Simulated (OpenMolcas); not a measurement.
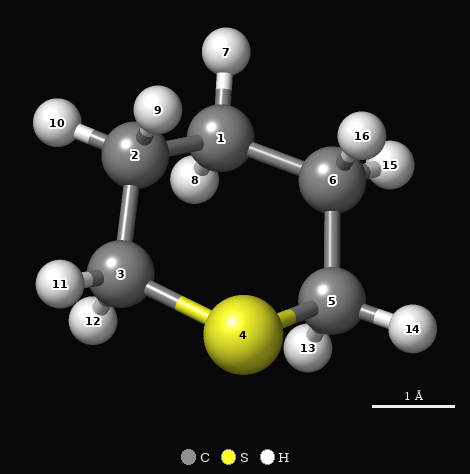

Fig. 1: The structure (ball-and-stick view, seen at a tilt; atoms are numbered from 1 in the order of the input). Bond lengths as drawn: C–C 1.52 Å, C–H 1.09 to 1.10 Å and C–S 1.80 Å.

Single-point calculation, with input and output: C5H10S (charge +1) (part 1 of 2)

C5H10S (thiane), charge +1, multiplicity 2, computed with B3LYP/6-31G*, UKS (OpenMolcas 26.06).

The geometry is that of the parent species in another charge or spin state. The geometry comes from this level: PBE0-D4/def2-TZVP.

The input
```
* C5H10S Kohn-Sham DFT
>>> EXPORT MOLCAS_PRINT=2

&GATEWAY
  BASLIB=$CurrDir
  COORD
  16
  angstrom
  C       -0.398760      -0.017830       1.126410
  C        1.071790      -0.296150       0.844950
  C        1.296880      -0.907950      -0.526420
  S        0.739300       0.163020      -1.867850
  C       -0.957030       0.410440      -1.303460
  C       -1.031310       0.934030       0.119910
  H       -0.506890       0.391650       2.134830
  H       -0.950800      -0.966620       1.117870
  H        1.643940       0.634730       0.917590
  H        1.467470      -0.976990       1.606950
  H        2.358650      -1.083230      -0.711850
  H        0.786590      -1.874030      -0.605850
  H       -1.504860      -0.533680      -1.395820
  H       -1.401590       1.116260      -2.008200
  H       -2.082070       1.099260       0.383240
  H       -0.531290       1.907100       0.167690
  BASIS=6-31Gs
  GROUP=NoSym

&SEWARD
  GRIDINPUT
  Grid=UltraFine
  End of Grid

&SCF
  UHF
  CHARGE=1
  SPIN=2
  KSDFT=B3LYP
  THRESHOLDS=1e-10 1e-07 1e-07 1e-05
  PRORBITALS=1 1
```

Hardware: 1 thread of Arm Neoverse V1, 24 GiB of memory available, shared host.

Launch command:
```bash
export MOLCAS_MEM=1860
pymolcas job.inp > job.log
```

Log
```
--- Start Module: gateway ---

                                              &GATEWAY

                       available to each process: 1.9 GB of memory, 1 thread

 Basis Set     1 Label: C.6-31GS
 Basis set is read from library:.
 basistype.tbl is not found

 Basis Set     2 Label: S.6-31GS
 Basis set is read from library:.
 basistype.tbl is not found

 Basis Set     3 Label: C.6-31GS
 Basis set is read from library:.
 basistype.tbl is not found

 Basis Set     4 Label: H.6-31GS
 Basis set is read from library:.
 basistype.tbl is not found

++    Symmetry information:
      ---------------------

                    Character Table for C1

                             E
                    a        1  x, y, xy, Rz, z, xz, Ry, yz, Rx, I
--

++    Basis set information:
      ----------------------

      Basis set label: C.6-31GS.........

      Electronic valence basis set:
      ------------------
      Associated Effective Charge   6.000000 au
      Associated Actual Charge      6.000000 au
      Nuclear Model: Point charge

      Shell  nPrim  nBasis  Cartesian Spherical Contaminant
         s      10       3        X
         p       4       2        X
         d       1       1                 X

      Basis set label: S.6-31GS.........

      Electronic valence basis set:
      ------------------
      Associated Effective Charge  16.000000 au
      Associated Actual Charge     16.000000 au
      Nuclear Model: Point charge

      Shell  nPrim  nBasis  Cartesian Spherical Contaminant
         s      16       4        X
         p      10       3        X
         d       1       1                 X

      Basis set label: C.6-31GS.........

      Electronic valence basis set:
      ------------------
      Associated Effective Charge   6.000000 au
      Associated Actual Charge      6.000000 au
      Nuclear Model: Point charge

      Shell  nPrim  nBasis  Cartesian Spherical Contaminant
         s      10       3        X
         p       4       2        X
         d       1       1                 X

      Basis set label: H.6-31GS.........

      Electronic valence basis set:
      ------------------
      Associated Effective Charge   1.000000 au
      Associated Actual Charge      1.000000 au
      Nuclear Model: Point charge

      Shell  nPrim  nBasis  Cartesian Spherical Contaminant
         s       4       2        X
--

++    Molecular structure info:
      -------------------------

                    ************************************************
                    **** Cartesian Coordinates / bohr, angstrom ****
                    ************************************************

     Center  Label                x              y              z                     x              y              z
        1      C1              -0.753547      -0.033694       2.128606             -0.398760      -0.017830       1.126410
        2      C2               2.025390      -0.559642       1.596724              1.071790      -0.296150       0.844950
        3      C3               2.450748      -1.715777      -0.994790              1.296880      -0.907950      -0.526420
        4      S4               1.397075       0.308063      -3.529725              0.739300       0.163020      -1.867850
        5      C5              -1.808525       0.775619      -2.463182             -0.957030       0.410440      -1.303460
        6      C6              -1.948893       1.765061       0.226597             -1.031310       0.934030       0.119910
        7      H7              -0.957883       0.740111       4.034244             -0.506890       0.391650       2.134830
        8      H8              -1.796752      -1.826647       2.112468             -0.950800      -0.966620       1.117870
        9      H9               3.106596       1.199466       1.733994              1.643940       0.634730       0.917590
       10      H10              2.773116      -1.846244       3.036695              1.467470      -0.976990       1.606950
       11      H11              4.457203      -2.047008      -1.345202              2.358650      -1.083230      -0.711850
       12      H12              1.486440      -3.541403      -1.144891              0.786590      -1.874030      -0.605850
       13      H13             -2.843773      -1.008509      -2.637718             -1.504860      -0.533680      -1.395820
       14      H14             -2.648621       2.109426      -3.794948             -1.401590       1.116260      -2.008200
       15      H15             -3.934542       2.077300       0.724219             -2.082070       1.099260       0.383240
       16      H16             -1.003993       3.603897       0.316888             -0.531290       1.907100       0.167690

                    *************************************************
                    **** InterNuclear Distances / bohr, angstrom ****
                    *************************************************

     Atom centers         bohr        angstrom
   11 H11       3 C3      2.063580        1.091999
   14 H14       5 C5
    7 H7        1 C1      2.066877        1.093744
    9 H9        2 C2      2.069374        1.095065
   16 H16       6 C6
   12 H12       3 C3      2.070100        1.095450
   13 H13       5 C5
   10 H10       2 C2      2.070730        1.095783
   15 H15       6 C6
    8 H8        1 C1      2.074420        1.097736
    3 C3        2 C2      2.869411        1.518427
    6 C6        5 C5
    2 C2        1 C1      2.877848        1.522892
    6 C6        1 C1
    8 H8        7 H7      3.314388        1.753899
   10 H10       9 H9      3.329344        1.761813
   16 H16      15 H15
   12 H12      11 H11     3.331482        1.762944
   14 H14      13 H13
    4 S4        3 C3      3.410570        1.804796
    5 C5        4 S4
   10 H10       3 C3      4.046457        2.141293
   15 H15       5 C5
    9 H9        3 C3      4.046608        2.141373
   16 H16       5 C5      4.046630        2.141385
    8 H8        2 C2      4.059559        2.148226
    8 H8        6 C6
    7 H7        2 C2      4.065806        2.151532
    7 H7        6 C6
   10 H10       1 C1      4.067839        2.152608
   15 H15       1 C1
    9 H9        1 C1      4.071500        2.154545
   16 H16       1 C1
   12 H12       2 C2      4.086294        2.162374
   13 H13       6 C6
   11 H11       2 C2      4.096449        2.167748
   14 H14       6 C6      4.096466        2.167756
   11 H11       4 S4      4.436540        2.347716
   14 H14       4 S4
   12 H12       4 S4      4.529218        2.396759
   13 H13       4 S4
   10 H10       7 H7      4.648085        2.459661
   15 H15       7 H7      4.648101        2.459669
   10 H10       8 H8      4.662423        2.467248
   15 H15       8 H8
   11 H11       9 H9      4.673882        2.473312
   16 H16      14 H14     4.673911        2.473327
   15 H15      13 H13     4.691973        2.482885
   12 H12      10 H10     4.691989        2.482894
    9 H9        7 H7      4.692774        2.483309
   16 H16       7 H7
   11 H11      10 H10     4.698667        2.486428
   15 H15      14 H14
    3 C3        1 C1      4.780428        2.529693
    5 C5        1 C1
    6 C6        2 C2      4.803792        2.542057
   13 H13       8 H8      4.932532        2.610183
   12 H12       8 H8      4.932557        2.610197
   16 H16       9 H9      4.968543        2.629240
    5 C5        3 C3      5.148265        2.724345
   13 H13      12 H12     5.234007        2.769717
    4 S4        2 C2      5.237191        2.771402
    6 C6        4 S4      5.237203        2.771409
    8 H8        3 C3      5.263887        2.785529
    8 H8        5 C5
   13 H13       1 C1      5.295012        2.802000
   12 H12       1 C1      5.295031        2.802010
    9 H9        6 C6      5.305669        2.807639
   16 H16       2 C2
   12 H12       5 C5      5.588503        2.957309
   13 H13       3 C3
    9 H9        4 S4      5.605693        2.966405
   16 H16       4 S4      5.605718        2.966418
--

            Nuclear Potential Energy            313.61329409 au

--- Stop Module: gateway /rc=_RC_ALL_IS_WELL_ ---

--- Start Module: seward ---

                                              &SEWARD

                       available to each process: 1.9 GB of memory, 1 thread

               SEWARD will generate:
                  Multipole Moment integrals up to order  2
                  Kinetic Energy integrals
                  Nuclear Attraction integrals (point charge)
                  One-Electron Hamiltonian integrals
                  Velocity integrals
                  Orbital angular momentum around (  0.4202   0.1184  -1.0178 )
                  Velocity quadrupole around (  0.4202   0.1184  -1.0178 )
                  Two-Electron Repulsion integrals

                   Integrals are discarded if absolute value <: 1.00E-14
                   Integral cutoff threshold is set to       <: 1.00E-16

            Nuclear Potential Energy            313.61329409 au

      Basis set specifications :
      Symmetry species         a
      Basis functions          108

--- Stop Module: seward /rc=_RC_ALL_IS_WELL_ ---
--- Module seward spent 5 seconds ---

--- Start Module: scf ---

                                                &SCF

                       available to each process: 1.9 GB of memory, 1 thread

++    Input section:
      --------------

      Header of the integral files:

      Cartesian coordinates in angstrom:
      -----------------------------------------------------
      No.  Label        X            Y            Z
      -----------------------------------------------------
       1   C1        -0.39876000  -0.01783000   1.12641000
       2   C2         1.07179000  -0.29615000   0.84495000
       3   C3         1.29688000  -0.90795000  -0.52642000
       4   S4         0.73930000   0.16302000  -1.86785000
       5   C5        -0.95703000   0.41044000  -1.30346000
       6   C6        -1.03131000   0.93403000   0.11991000
       7   H7        -0.50689000   0.39165000   2.13483000
       8   H8        -0.95080000  -0.96662000   1.11787000
       9   H9         1.64394000   0.63473000   0.91759000
      10   H10        1.46747000  -0.97699000   1.60695000
      11   H11        2.35865000  -1.08323000  -0.71185000
      12   H12        0.78659000  -1.87403000  -0.60585000
      13   H13       -1.50486000  -0.53368000  -1.39582000
      14   H14       -1.40159000   1.11626000  -2.00820000
      15   H15       -2.08207000   1.09926000   0.38324000
      16   H16       -0.53129000   1.90710000   0.16769000
      -----------------------------------------------------
      Nuclear repulsion energy =  313.61329409
--

++    Orbital specifications:
      -----------------------

      Symmetry species               1
                                     a
      Frozen orbitals                0
      Start temperature = 0.500
      End temperature   = 0.010
      Temperature Factor= 0.460
      Deleted orbitals               0
      Total number of orbitals     108
      Number of basis functions    108
--

      Molecular charge                           1.000

      Numerical integration parameters
      --------------------------------
      Radial quadrature type:                         MHL
      Size of radial grid:                            99
      Lebedev angular grid:                           41
      Angular grid pruned with the crowding factor:  1.00E+10
                                 and fading factor:  1.00E+01
      Screening threshold for integral computation:   1.00E-11
      Radial quadrature accuracy:                     1.00E-25
      Maximum batch size:                             128
      AO values are stored on disk
      The same grid will be used for all iterations.

      DFT functional specifications
      -----------------------------
      Using Libxc version: 6.2.2
      Please cite the following reference:
      S. Lehtola, C. Steigemann, M. J.T. Oliveira, and M. A.L. Marques.,  SoftwareX 7, 1–5 (2018) doi:10.1016/j.softx.2017.11.002

      * B3LYP

++    Optimization specifications:
      ----------------------------

      SCF Algorithm: Conventional USCF
      D(i)-D(i-1) density differences are used
      Number of density matrices in core                 5
      Maximum number of NDDO SCF iterations            400
      Maximum number of HF SCF iterations              400
      Threshold for SCF energy change             1.00E-10
      Threshold for density matrix                1.00E-07
      Threshold for Fock matrix                   1.00E-07
      Threshold for linear dependence             1.00E-09
      Threshold at which DIIS is turned on        1.50E-01
      Maximum depth in the DIIS procedure                5
      Maximum depth in the BFGS Hessian update          30
      Threshold at which QNR/C2DIIS is turned on  7.50E-02
      Threshold for Norm(delta) (QNR/C2DIIS)      1.00E-05
      All orbitals punched on: UHFORB
--

      Input vectors read from INPORB
      Orbital file label: *Guess orbitals

++ Convergence information
                               UHF B3LYP      iterations: Energy and convergence statistics

Iter     Tot. B3LYP      One-elec.       Two-elec.     Energy      Max Dij or  Max Fij      DNorm      TNorm      AccCon     Time
         Energy          Energy          Energy        Change      Delta Norm                                                in Sec.
   1  -585.217337228 -1451.807575188   552.976943869   0.00E+00    1.88E-01*   3.00E-01*    1.11E+01   2.14E+02   None         8.
   2  -584.153292092 -1467.842409420   570.075823237   1.06E+00*   1.95E-01*   2.90E-01*    1.77E+01   2.15E+02   EDIIS        6.
   3  -589.297319453 -1460.336769028   557.426155484  -5.14E+00*   4.78E-01*   3.29E-01*    8.45E+00   2.16E+02   EDIIS        6.
   4  -588.586378063 -1475.043323098   572.843650944   7.11E-01*   1.47E-01*   2.07E-01*    1.18E+01   2.16E+02   EDIIS        6.
   5  -594.260558230 -1468.687347604   560.813495283  -5.67E+00*   2.69E-01*   1.38E-01*    7.00E+00   2.16E+02   EDIIS        6.
   6  -594.108870340 -1470.668021885   562.945857453   1.52E-01*   7.07E-02*   6.53E-02*    2.13E+00   2.16E+02   EDIIS        6.
   7  -594.433487808 -1468.770533637   560.723751738  -3.25E-01*   1.96E-01*   3.17E-02*    7.10E-01   2.16E+02   EDIIS        6.
   8  -594.422664315 -1469.542946136   561.506987730   1.08E-02*   1.93E-02*   1.49E-02*    6.48E-01   2.16E+02   EDIIS        6.
   9  -594.442083787 -1469.377929790   561.322551912  -1.94E-02*   4.58E-02*   6.82E-03*    1.44E-01   2.16E+02   EDIIS        6.
  10  -594.441759411 -1469.033967122   560.978913620   3.24E-04*   1.39E-02*   3.73E-03*    1.30E-01   2.16E+02   EDIIS        6.

       Fermi aufbau procedure completed!
      nOcc(alpha)=   28
      nOcc(beta) =   27

  11  -594.442542413 -1469.147635634   561.091799130  -7.83E-04*   5.40E-03*   5.05E-04*    2.53E-02   2.16E+02   c2DIIS       6.
  12  -594.442544965 -1469.250486685   561.194647628  -2.55E-06*   1.25E-02*   5.79E-04*    1.61E-02   2.16E+02   QNRc2DIIS    6.
  13  -594.442534192 -1469.138701937   561.082873654   1.08E-05*   8.02E-03*   8.42E-04*    2.02E-02   2.16E+02   QNRc2DIIS    6.
  14  -594.442555740 -1469.195249656   561.139399825  -2.15E-05*   1.06E-03*   9.13E-05*    1.20E-02   2.16E+02   QNRc2DIIS    6.
  15  -594.442555872 -1469.203522174   561.147672211  -1.32E-07*   7.30E-04*   4.08E-05*    1.86E-03   2.16E+02   QNRc2DIIS    6.
  16  -594.442555921 -1469.200527672   561.144677660  -4.89E-08*   1.11E-04*   8.62E-06*    8.59E-04   2.16E+02   QNRc2DIIS    6.
  17  -594.442555923 -1469.200407776   561.144557762  -2.63E-09*   3.97E-05*   2.38E-06*    1.97E-04   2.16E+02   QNRc2DIIS    6.
  18  -594.442555923 -1469.200510018   561.144660003  -1.17E-10*   2.52E-05*   9.63E-07*    5.38E-05   2.16E+02   QNRc2DIIS    6.
  19  -594.442555923 -1469.200450211   561.144600196  -1.39E-11    1.41E-05*   8.24E-07*    4.23E-05   2.16E+02   QNRc2DIIS    6.
  20  -594.442555923 -1469.200480931   561.144630917  -4.00E-11    2.92E-06    1.55E-07*    2.41E-05   2.16E+02   QNRc2DIIS    6.
  21  -594.442555923 -1469.200482097   561.144632082  -6.82E-13    6.32E-07    2.86E-08     4.19E-06   2.16E+02   QNRc2DIIS    6.

       Convergence after  21 Iterations
--
```

Time and hardware: the OpenMolcas run behind this (16 atoms in its input) needed 2.3 min on one thread of Arm Neoverse V1. The machine was shared with other jobs.
